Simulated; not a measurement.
# GdTiGe: which moments are parallel?

GdTiGe, tetragonal, space group I4/mmm (No. 139). Collinear spins, PBEsol+U. Red arrows stand for moments up, blue ones for moments down; the arrows' direction in space is only a way to draw them. Other atoms are drawn small. Thin lines mark a cell that repeats in the calculation.

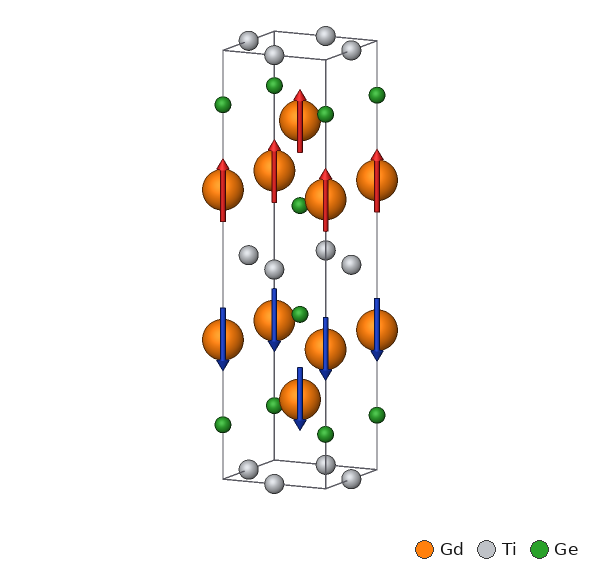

The Gd atoms carry 7.19 μB each, as the program attributes them to the atoms. Counted once each, as many moments point up as down, so the order is antiferromagnetic; the picture shows some atoms more than once. Seen from any one Gd atom, all four Gd at 3.69 Å are parallel; all four Gd at 4.07 Å are parallel; the one Gd at 5.41 Å is antiparallel. Whether this order is the lowest in energy takes runs of other orders to tell.

The run (SCF, PBEsol+U, spin-polarised, GdTiGe, 12 atoms, k-mesh 8×16×16, cutoff 420 eV) took 4.9 min on 4 threads of Arm Neoverse V1, shared host.
